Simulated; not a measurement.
**CH4AlBO: a spread of methods and bases**

How do the results and run time of CH4AlBO respond when the settings are drawn wide?

Method: the settings change from run to run; program: unnamed code, Gaussian basis.

1 further run of the same task is left out (it didn't finish).

**1. The geometry**

An earlier PBE0-D4 in a triple-zeta def2 set relaxation fixed the geometry.

8 atoms, charge 0, spin multiplicity 1.

Atoms are counted from 1 here; the program's logs count them from 0.

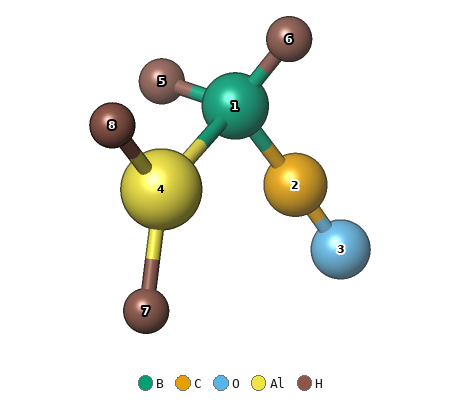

The structure; boron teal, carbon amber, oxygen blue, aluminium yellow, hydrogen brown; atoms are numbered from 1 in the order of the file.

**2. wB97X/aug-cc-pVTZ**

Set apart from the defaults: multiplicity 3, atoms shaken by 0.15 Å, density fitting with def2-universal-jkfit.

in.yaml

```yaml
crystal:
  periodic: [false, false, false]
  atoms:
    - {symbol: B, position_ang: [0.154821, 0.926526, 0.458287]}
    - {symbol: C, position_ang: [1.537415, 0.558156, 0.153830]}
    - {symbol: O, position_ang: [2.550539, 0.554921, -0.358680]}
    - {symbol: Al, position_ang: [-0.894756, -1.394668, -0.120376]}
    - {symbol: H, position_ang: [-0.570710, 1.388975, -0.759029]}
    - {symbol: H, position_ang: [-0.073469, 1.069550, 1.464507]}
    - {symbol: H, position_ang: [0.110565, -2.387944, -0.972561]}
    - {symbol: H, position_ang: [-2.032222, -1.655481, 0.195074]}
basis:
  gaussian: {orbitals: aug-cc-pVTZ, fitting: {mean_field: def2-universal-jkfit}}
magnetization: {spin_polarized: true, initial_magnetization: 2}
hamiltonian: {xc: {name: wB97X}}
output: {forces: true}
```

Command:

```sh
dft run in.yaml --threads 2 --pin off --events-out ev --progress --plain --max-ram 4352MiB
```

The log of the run:

```text
Functional definition: wB97X
  name "wB97X"
  cite "Chai & Head-Gordon, J. Chem. Phys. 128, 084106 (2008) doi:10.1063/1.2834918"
  cite "Becke, J. Chem. Phys. 107, 8554 (1997) doi:10.1063/1.475007"
  parameter omega = 0.3/bohr
  parameter cx = 0.157706
  parameter cx1 = 0.726479
  parameter cx2 = 1.04760
  parameter cx3 = -5.70635
  parameter cx4 = 13.2794
  parameter css1 = -4.33879
  parameter css2 = 18.2308
  parameter css3 = -31.7430
  parameter css4 = 17.2901
  parameter cos1 = 2.37031
  parameter cos2 = -11.3995
  parameter cos3 = 6.58405
  parameter cos4 = -3.78132
  # The coefficients of nought are those of the uniform gas.
  exchange = spin_sum(e_x_unif_sr(omega)*poly(b97_u_x, 1 - cx, cx1, cx2, cx3, cx4)) + cx*exact_x_sr(omega)
      + exact_x_lr(omega)
  correlation = spin_sum(e_c_pw_same_spin*poly(b97_u_same, 1, css1, css2, css3, css4))
      + integral(e_c_pw_opposite_spin*poly(b97_u_opposite, 1, cos1, cos2, cos3, cos4))
427 factors; integrals over basis functions are off by at most 1.2e0 eV
427 factors; integrals over basis functions are off by at most 7.5e-3 eV
mean field evaluation 1: about -10411.1039 eV, gradient 3.0e1 eV
mean field evaluation 2: about -10405.6913 eV, gradient 4.6e1 eV
mean field evaluation 4: about -10415.6579 eV, gradient 2.9e0 eV
mean field evaluation 8: about -10415.7955 eV, gradient 3.4e-1 eV
mean field evaluation 16: about -10415.8530 eV, gradient 1.7e-1 eV
mean field evaluation 32: about -10415.8548 eV, gradient 2.7e-4 eV
mean field -10415.85482024 eV, -382.7756045239 hartree, gradient 1.4e-6 eV, S^2 2.008264; 4 other end points of the search recorded, 0 dependent functions left out
the calculation of the forces begins
reference -10415.85478809 eV, -382.7756033425 hartree; 19, 17 occupied and 261, 263 virtual orbitals, 427 factors
Total energy: -10415.85478809 eV, -382.7756033425 hartree
Atom 0 at     0.154821     0.926526     0.458287 Å, force    -1.179852    -0.508839    -7.238766 eV/Å
Atom 1 at     1.537415     0.558156     0.153830 Å, force    -1.851941    -1.017312     2.628690 eV/Å
Atom 2 at     2.550539     0.554921    -0.358680 Å, force     4.138381     0.350159    -2.548375 eV/Å
Atom 3 at    -0.894756    -1.394668    -0.120376 Å, force    11.166911     2.509766    -3.262766 eV/Å
Atom 4 at    -0.570710     1.388975    -0.759029 Å, force     0.440619    -0.829383     2.101712 eV/Å
Atom 5 at    -0.073469     1.069550     1.464507 Å, force    -1.686387     1.062074     4.979699 eV/Å
Atom 6 at     0.110565    -2.387944    -0.972561 Å, force    -0.433170     0.650530     0.423954 eV/Å
Atom 7 at    -2.032222    -1.655481     0.195074 Å, force   -10.594561    -2.216996     2.915853 eV/Å
Dipole moment:    -0.609221    -0.436667     0.168068 e Å
```

Run time: 80 s. Hardware: 2 threads of Arm Neoverse V1, shared host; peak memory 0.85 GiB.

Largest force 11.901 eV/Å, dipole 3.69 D, ⟨S²⟩ 2.008.

**3. PBE0-DH/x2c-TZVPPall**

Options: coordinates scaled by 1.05.

in.yaml

```yaml
crystal:
  periodic: [false, false, false]
  atoms:
    - {symbol: B, position_ang: [-0.049373, 0.874066, 0.257399]}
    - {symbol: C, position_ang: [1.462178, 0.787656, -0.052384]}
    - {symbol: O, position_ang: [2.623216, 0.645649, -0.297108]}
    - {symbol: Al, position_ang: [-0.786237, -1.193378, -0.134312]}
    - {symbol: H, position_ang: [-0.640972, 1.508274, -0.669859]}
    - {symbol: H, position_ang: [-0.265962, 1.218441, 1.451177]}
    - {symbol: H, position_ang: [0.045315, -2.299970, -1.070672]}
    - {symbol: H, position_ang: [-2.291355, -1.600902, 0.457379]}
basis:
  gaussian: {orbitals: x2c-TZVPPall}
hamiltonian: {xc: {name: PBE0-DH}}
```

Same command.

The log of the run:

```text
Functional definition: PBE0-DH
  name "PBE0-DH"
  cite "Brémond & Adamo, J. Chem. Phys. 135, 024106 (2011) doi:10.1063/1.3604569"
  cite "Perdew, Burke & Ernzerhof, Phys. Rev. Lett. 77, 3865 (1996) doi:10.1103/PhysRevLett.77.3865"
  parameter a = 1/2
  parameter c = 1/8
  exchange = (1 - a)*pbe_x + a*exact_x
  correlation = (1 - c)*pbe_c + c*(mp2_os + mp2_ss)
1140 factors; integrals over basis functions are off by at most 1.1e-3 eV
mean field evaluation 1: about -10423.6030 eV, gradient 3.2e1 eV
mean field evaluation 2: about -10423.7157 eV, gradient 3.2e1 eV
mean field evaluation 4: about -10425.7058 eV, gradient 9.5e0 eV
mean field evaluation 8: about -10425.8951 eV, gradient 1.1e-1 eV
mean field evaluation 16: about -10425.8951 eV, gradient 2.5e-5 eV
mean field -10425.89512500 eV, -383.1445789180 hartree, gradient 2.6e-6 eV, S^2 0.000000; 0 other end points of the search recorded, 0 dependent functions left out
8 core orbitals not correlated: weight in the atoms' cores, before any rotation towards them, 1.000 or more for the frozen orbitals, at most 0.000 for the correlated occupied ones
reference -10425.89514878 eV, -383.1445797919 hartree; 10, 10 occupied and 173, 173 virtual orbitals, 1140 factors
second order -20.19248003 eV of doubles, -0.00000000 eV of singles
Total energy: -10428.41920878 eV, -383.2373372862 hartree
Relativity: scalar
```

Run time: 5.5 s. Hardware: 2 threads of Arm Neoverse V1, shared host; peak memory 0.35 GiB.

**4. CAM-B3LYP/def2-SVP**

Set apart from the defaults: atoms shaken by 0.08 Å, density fitting with def2-universal-jkfit, D3(BJ) with three-body dispersion, the search for lower states set to full.

in.yaml

```yaml
crystal:
  periodic: [false, false, false]
  atoms:
    - {symbol: B, position_ang: [-0.007143, 0.753825, 0.207061]}
    - {symbol: C, position_ang: [1.538084, 0.713007, -0.052040]}
    - {symbol: O, position_ang: [2.521314, 0.532654, -0.324661]}
    - {symbol: Al, position_ang: [-0.723839, -1.173566, -0.152210]}
    - {symbol: H, position_ang: [-0.485852, 1.459652, -0.695321]}
    - {symbol: H, position_ang: [-0.181777, 1.255050, 1.441755]}
    - {symbol: H, position_ang: [-0.054969, -2.194390, -1.111647]}
    - {symbol: H, position_ang: [-2.257315, -1.524827, 0.583435]}
basis:
  gaussian: {orbitals: def2-SVP, fitting: {mean_field: def2-universal-jkfit}}
hamiltonian: {xc: {name: CAM-B3LYP}, dispersion: d3bjatm}
scf: {lower_state_search: full}
output: {forces: true}
```

Same command.

The log of the run:

```text
Functional definition: CAM-B3LYP
  name "CAM-B3LYP"
  cite "Yanai, Tew & Handy, Chem. Phys. Lett. 393, 51 (2004) doi:10.1016/j.cplett.2004.06.011"
  cite "Iikura, Tsuneda, Yanai & Hirao, J. Chem. Phys. 115, 3540 (2001) doi:10.1063/1.1383587"
  cite "Becke, Phys. Rev. A 38, 3098 (1988) doi:10.1103/PhysRevA.38.3098"
  cite "Lee, Yang & Parr, Phys. Rev. B 37, 785 (1988) doi:10.1103/PhysRevB.37.785"
  cite "Vosko, Wilk & Nusair, Can. J. Phys. 58, 1200 (1980) doi:10.1139/p80-159"
  parameter alpha = 0.19
  parameter beta = 0.46
  parameter omega = 0.33/bohr
  parameter ac = 0.81
  # Exact exchange under (alpha + beta erf(omega r))/r, Becke's under what is left of 1/r.
  exchange = (1 - alpha - beta)*b88_x + beta*b88_x_sr(omega) + alpha*exact_x + beta*exact_x_lr(omega)
  correlation = (1 - ac)*vwn5_c + ac*lyp_c
427 factors; integrals over basis functions are off by at most 4.2e-1 eV
427 factors; integrals over basis functions are off by at most 8.0e-7 eV
mean field evaluation 1: about -10411.4612 eV, gradient 3.1e1 eV
mean field evaluation 2: about -10411.4605 eV, gradient 3.1e1 eV
mean field evaluation 4: about -10413.4888 eV, gradient 6.7e0 eV
mean field evaluation 8: about -10413.5845 eV, gradient 6.5e-2 eV
mean field -10413.58447458 eV, -382.6921708596 hartree, gradient 4.1e-5 eV, S^2 0.000000; 0 other end points of the search recorded, 0 dependent functions left out
the calculation of the forces begins
reference -10413.58459623 eV, -382.6921753302 hartree; 18, 18 occupied and 62, 62 virtual orbitals, 427 factors
Total energy: -10413.70112078 eV, -382.6964575286 hartree
Atom 0 at    -0.007143     0.753825     0.207061 Å, force     0.879821     1.373655     1.636738 eV/Å
Atom 1 at     1.538084     0.713007    -0.052040 Å, force   -17.592374     2.616696     4.160700 eV/Å
Atom 2 at     2.521314     0.532654    -0.324661 Å, force    16.591950    -2.711600    -4.265123 eV/Å
Atom 3 at    -0.723839    -1.173566    -0.152210 Å, force    -1.767213     0.111516     1.042483 eV/Å
Atom 4 at    -0.485852     1.459652    -0.695321 Å, force     0.181470    -0.262670     0.339907 eV/Å
Atom 5 at    -0.181777     1.255050     1.441755 Å, force     0.194725    -0.867881    -1.932144 eV/Å
Atom 6 at    -0.054969    -2.194390    -1.111647 Å, force     0.207768    -0.396100    -0.281207 eV/Å
Atom 7 at    -2.257315    -1.524827     0.583435 Å, force     1.303852     0.136385    -0.701355 eV/Å
Dipole moment:     0.494433     0.064963    -0.093029 e Å
```

Run time: 1.4 s. Hardware: 2 threads of Arm Neoverse V1, shared host.

Largest force 18.266 eV/Å, dipole 2.44 D.

**5. HSE06/x2c-TZVPPall**

This run has finite nuclei, D3(BJ) dispersion, high accuracy.

in.yaml

```yaml
crystal:
  periodic: [false, false, false]
  atoms:
    - {symbol: B, position_ang: [-0.047022, 0.832443, 0.245142]}
    - {symbol: C, position_ang: [1.392550, 0.750148, -0.049890]}
    - {symbol: O, position_ang: [2.498301, 0.614904, -0.282960]}
    - {symbol: Al, position_ang: [-0.748797, -1.136551, -0.127916]}
    - {symbol: H, position_ang: [-0.610450, 1.436451, -0.637961]}
    - {symbol: H, position_ang: [-0.253297, 1.160420, 1.382073]}
    - {symbol: H, position_ang: [0.043157, -2.190448, -1.019688]}
    - {symbol: H, position_ang: [-2.182242, -1.524669, 0.435599]}
basis:
  gaussian: {orbitals: x2c-TZVPPall, nuclear_model: gaussian}
hamiltonian: {xc: {name: HSE06}, dispersion: d3bj}
accuracy: high
```

Same command.

The log of the run:

```text
Functional definition: HSE06
  name "HSE06"
  cite "Heyd, Scuseria & Ernzerhof, J. Chem. Phys. 118, 8207 (2003) doi:10.1063/1.1564060"
  cite "Krukau, Vydrov, Izmaylov & Scuseria, J. Chem. Phys. 125, 224106 (2006) doi:10.1063/1.2404663"
  cite "Heyd & Scuseria, J. Chem. Phys. 120, 7274 (2004) doi:10.1063/1.1668634"
  cite "Ernzerhof & Perdew, J. Chem. Phys. 109, 3313 (1998) doi:10.1063/1.476928"
  cite "Perdew, Burke & Ernzerhof, Phys. Rev. Lett. 77, 3865 (1996) doi:10.1103/PhysRevLett.77.3865"
  parent pbe
  parameter a = 0.25
  parameter omega = 0.11/bohr
  # The whole range is PBE's own exchange, as in plane waves. The composition of these papers is wPBEh.
  exchange = pbe_x - a*pbe_x_sr(omega) + a*exact_x_sr(omega)
  correlation = pbe_c
3228 factors; integrals over basis functions are off by at most 2.3e-8 eV
110 factors; integrals over basis functions are off by at most 1.9e-9 eV
mean field evaluation 1: about -10424.9252 eV, gradient 4.1e1 eV
mean field evaluation 2: about -10425.2266 eV, gradient 3.9e1 eV
mean field evaluation 4: about -10429.1039 eV, gradient 4.8e0 eV
mean field evaluation 8: about -10429.3052 eV, gradient 2.8e-1 eV
mean field evaluation 16: about -10429.3054 eV, gradient 5.0e-5 eV
mean field -10429.30538225 eV, -383.2699035606 hartree, gradient 8.3e-8 eV, S^2 0.000000; 0 other end points of the search recorded, 0 dependent functions left out
reference -10429.30538641 eV, -383.2699037134 hartree; 18, 18 occupied and 173, 173 virtual orbitals, 3228 factors
Total energy: -10429.40222414 eV, -383.2734624344 hartree
Relativity: scalar
```

Wall time 15 s (2 threads of Arm Neoverse V1, shared host); peak memory 0.95 GiB.

**6. rPW86-PBE/def2-TZVPD**

Set apart from the defaults: a point charge of 0.50 e beside it, high accuracy.

in.yaml: that of step 5 with these lines changed.

```diff
@@ -12,4 +12,5 @@
 basis:
-  gaussian: {orbitals: x2c-TZVPPall, nuclear_model: gaussian}
-hamiltonian: {xc: {name: HSE06}, dispersion: d3bj}
+  gaussian: {orbitals: def2-TZVPD, point_charges: [{charge: 0.50, position_ang: [7.022, -0.155, 0.121]}]}
+hamiltonian: {xc: {name: rPW86-PBE}}
 accuracy: high
+output: {forces: true}
```

Same command.

The log of the run:

```text
Functional definition: rPW86-PBE
  name "rPW86-PBE"
  cite "Murray, Lee & Langreth, J. Chem. Theory Comput. 5, 2754 (2009) doi:10.1021/ct900365q"
  cite "Perdew, Burke & Ernzerhof, Phys. Rev. Lett. 77, 3865 (1996) doi:10.1103/PhysRevLett.77.3865"
  parent pbe
  exchange = rpw86_x
  correlation = pbe_c
3146 factors; integrals over basis functions are off by at most 3.8e-9 eV
mean field evaluation 1: about -10431.8856 eV, gradient 5.4e1 eV
mean field evaluation 2: about -10427.2605 eV, gradient 6.7e1 eV
mean field evaluation 4: about -10438.8959 eV, gradient 1.0e1 eV
mean field evaluation 8: about -10439.1676 eV, gradient 2.7e-1 eV
mean field evaluation 16: about -10439.1678 eV, gradient 2.2e-5 eV
mean field -10439.16781279 eV, -383.6323411981 hartree, gradient 1.7e-8 eV, S^2 0.000000; 0 other end points of the search recorded, 0 dependent functions left out
the calculation of the forces begins
reference -10439.16783044 eV, -383.6323418467 hartree; 18, 18 occupied and 175, 175 virtual orbitals, 3146 factors
Total energy: -10439.16783044 eV, -383.6323418467 hartree
Atom 0 at    -0.047022     0.832443     0.245142 Å, force     0.196871     0.092161    -0.015785 eV/Å
Atom 1 at     1.392550     0.750148    -0.049890 Å, force    -2.051588     0.295653     0.435375 eV/Å
Atom 2 at     2.498301     0.614904    -0.282960 Å, force     2.097993    -0.273210    -0.422709 eV/Å
Atom 3 at    -0.748797    -1.136551    -0.127916 Å, force    -0.158774    -0.147275    -0.022201 eV/Å
Atom 4 at    -0.610450     1.436451    -0.637961 Å, force    -0.064110     0.013108    -0.005941 eV/Å
Atom 5 at    -0.253297     1.160420     1.382073 Å, force    -0.052022     0.014830     0.038474 eV/Å
Atom 6 at     0.043157    -2.190448    -1.019688 Å, force     0.052794    -0.005866    -0.012838 eV/Å
Atom 7 at    -2.182242    -1.524669     0.435599 Å, force    -0.003833     0.006701     0.012140 eV/Å
Dipole moment:    -0.080507     0.011005     0.012489 e Å
```

It took 32 s on 2 threads of Arm Neoverse V1, shared host; peak memory 0.97 GiB.

Largest force 2.158 eV/Å, dipole 0.39 D.

**7. rPW86-PBE/def2-mTZVP**

Options: charge +1, multiplicity 2, D3(BJ) with three-body dispersion, the search for lower states set to light.

in.yaml: that of step 6 with these lines changed.

```diff
@@ -12,5 +12,7 @@
 basis:
-  gaussian: {orbitals: def2-TZVPD, point_charges: [{charge: 0.50, position_ang: [7.022, -0.155, 0.121]}]}
-hamiltonian: {xc: {name: rPW86-PBE}}
-accuracy: high
+  gaussian: {orbitals: def2-mTZVP}
+total_charge: 1
+magnetization: {spin_polarized: true, initial_magnetization: 1}
+hamiltonian: {xc: {name: rPW86-PBE}, dispersion: d3bjatm}
+scf: {lower_state_search: light}
 output: {forces: true}
```

Same command.

The log of the run:

```text
Functional definition: rPW86-PBE
  name "rPW86-PBE"
  cite "Murray, Lee & Langreth, J. Chem. Theory Comput. 5, 2754 (2009) doi:10.1021/ct900365q"
  cite "Perdew, Burke & Ernzerhof, Phys. Rev. Lett. 77, 3865 (1996) doi:10.1103/PhysRevLett.77.3865"
  parent pbe
  exchange = rpw86_x
  correlation = pbe_c
917 factors; their error is unknown
mean field evaluation 1: about -10409.2264 eV, gradient 6.2e1 eV
mean field evaluation 2: about -10053.2771 eV, gradient 1.7e2 eV
mean field evaluation 4: about -10418.6839 eV, gradient 4.4e1 eV
mean field evaluation 8: about -10429.1964 eV, gradient 2.8e0 eV
mean field evaluation 16: about -10429.2840 eV, gradient 6.9e-3 eV
mean field -10429.28399287 eV, -383.2691175155 hartree, gradient 3.4e-5 eV, S^2 0.753365; 1 other end points of the search recorded, 0 dependent functions left out
the calculation of the forces begins
reference -10429.28410932 eV, -383.2691217948 hartree; 18, 17 occupied and 78, 79 virtual orbitals, 917 factors
Total energy: -10429.42207467 eV, -383.2741919281 hartree
Atom 0 at    -0.047022     0.832443     0.245142 Å, force    -0.198064     2.096472     0.449436 eV/Å
Atom 1 at     1.392550     0.750148    -0.049890 Å, force     1.261414    -0.319454    -0.235439 eV/Å
Atom 2 at     2.498301     0.614904    -0.282960 Å, force     0.232042     0.135763    -0.027707 eV/Å
Atom 3 at    -0.748797    -1.136551    -0.127916 Å, force    -1.295093    -1.781376    -0.305952 eV/Å
Atom 4 at    -0.610450     1.436451    -0.637961 Å, force    -0.300837    -0.501145    -0.079626 eV/Å
Atom 5 at    -0.253297     1.160420     1.382073 Å, force    -0.210088    -0.457502     0.024897 eV/Å
Atom 6 at     0.043157    -2.190448    -1.019688 Å, force     0.519171     0.381812    -0.051969 eV/Å
Atom 7 at    -2.182242    -1.524669     0.435599 Å, force    -0.008545     0.445431     0.226360 eV/Å
Dipole moment:    -0.300876    -0.058427     0.039786 e Å
```

It took 7 s on 2 threads of Arm Neoverse V1, shared host.

Largest force 2.224 eV/Å, ⟨S²⟩ 0.753.

**8. B2PLYP/aug-cc-pVTZ**

in.yaml: that of step 7 with these lines changed.

```diff
@@ -12,7 +12,4 @@
 basis:
-  gaussian: {orbitals: def2-mTZVP}
-total_charge: 1
-magnetization: {spin_polarized: true, initial_magnetization: 1}
-hamiltonian: {xc: {name: rPW86-PBE}, dispersion: d3bjatm}
-scf: {lower_state_search: light}
+  gaussian: {orbitals: aug-cc-pVTZ}
+hamiltonian: {xc: {name: B2PLYP}}
 output: {forces: true}
```

The command is unchanged.

The log of the run:

```text
Functional definition: B2PLYP
  name "B2PLYP"
  cite "Grimme, J. Chem. Phys. 124, 034108 (2006) doi:10.1063/1.2148954"
  cite "Becke, Phys. Rev. A 38, 3098 (1988) doi:10.1103/PhysRevA.38.3098"
  cite "Lee, Yang & Parr, Phys. Rev. B 37, 785 (1988) doi:10.1103/PhysRevB.37.785"
  parameter a = 0.53
  parameter c = 0.27
  exchange = (1 - a)*b88_x + a*exact_x
  correlation = (1 - c)*lyp_c + c*(mp2_os + mp2_ss)
1618 factors; integrals over basis functions are off by at most 1.2e-3 eV
mean field evaluation 1: about -10408.9050 eV, gradient 3.5e1 eV
mean field evaluation 2: about -10409.0002 eV, gradient 3.5e1 eV
mean field evaluation 4: about -10411.7744 eV, gradient 7.5e0 eV
mean field evaluation 8: about -10411.8752 eV, gradient 1.9e-1 eV
mean field evaluation 16: about -10411.8753 eV, gradient 6.5e-5 eV
mean field -10411.87530915 eV, -382.6293601889 hartree, gradient 4.0e-6 eV, S^2 0.000000; 0 other end points of the search recorded, 0 dependent functions left out
8 core orbitals not correlated: weight in the atoms' cores, before any rotation towards them, 1.000 or more for the frozen orbitals, at most 0.000 for the correlated occupied ones
reference -10411.87550901 eV, -382.6293675333 hartree; 10, 10 occupied and 262, 262 virtual orbitals, 1618 factors
second order -19.78672580 eV of doubles, -0.00000000 eV of singles
the calculation of the forces begins
Total energy: -10417.21792497 eV, -382.8256976988 hartree
Atom 0 at    -0.047022     0.832443     0.245142 Å, force    -0.270701     0.153680     0.080532 eV/Å
Atom 1 at     1.392550     0.750148    -0.049890 Å, force    -0.570755     0.137391     0.140343 eV/Å
Atom 2 at     2.498301     0.614904    -0.282960 Å, force     0.820578    -0.109122    -0.178631 eV/Å
Atom 3 at    -0.748797    -1.136551    -0.127916 Å, force    -0.101199    -0.139410    -0.011068 eV/Å
Atom 4 at    -0.610450     1.436451    -0.637961 Å, force     0.060830    -0.064071     0.099893 eV/Å
Atom 5 at    -0.253297     1.160420     1.382073 Å, force     0.022419    -0.037218    -0.136920 eV/Å
Atom 6 at     0.043157    -2.190448    -1.019688 Å, force    -0.039116     0.049490     0.042368 eV/Å
Atom 7 at    -2.182242    -1.524669     0.435599 Å, force     0.077945     0.009259    -0.036518 eV/Å
Dipole moment:     0.097047     0.025729    -0.001548 e Å
```

Run time: 37 s. Hardware: 2 threads of Arm Neoverse V1, shared host; peak memory 1 GiB.

Largest force 0.847 eV/Å, dipole 0.48 D.

(Continued in part 2 of 2.)
